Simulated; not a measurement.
# Electron bands of AlN under strain

AlN (space group P6₃mc, No. 186), with a = 3.113 Å and c = 4.981 Å. Computed with LDA (a plane-wave cutoff of 420 eV and 6 × 6 × 4 k-points). Changes of the cell edges count from the unstrained cell. Each panel has its zero at its own valence-band top.

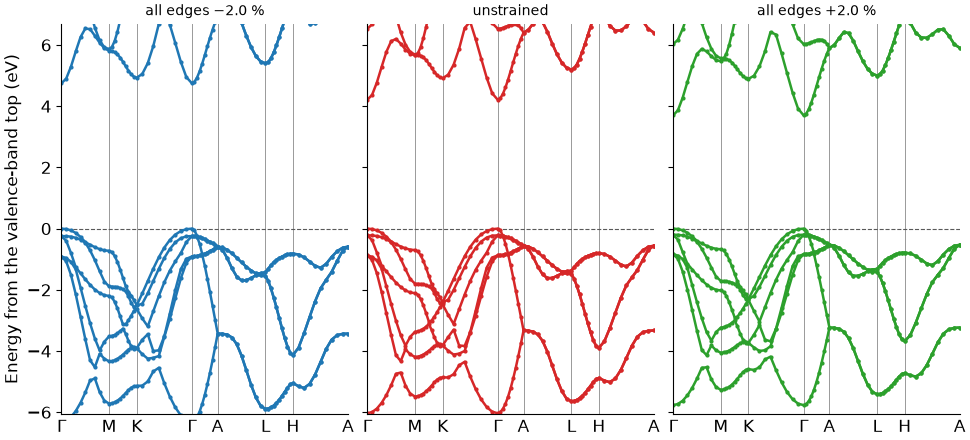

```
            cell  gap on the path (eV)  smallest vertical gap (eV)  valence top  conduction bottom
all edges −2.0 %                  4.75                        4.75            Γ                  Γ
      unstrained                  4.21                        4.21            Γ                  Γ
all edges +2.0 %                  3.70                        3.70            Γ                  Γ
```

The gap on this path is largest at all edges −2.0 %, 4.75 eV, and smallest at all edges +2.0 %, 3.70 eV. LDA as a rule gives too small a gap, so the measured one is probably larger.

What the underlying runs cost (SCF and bands, LDA, AlN, 4 atoms, k-mesh 6×6×4, cutoff 420 eV): 3 runs, 1.4 to 1.5 s each, on 14 threads of Arm Neoverse V2, shared host.
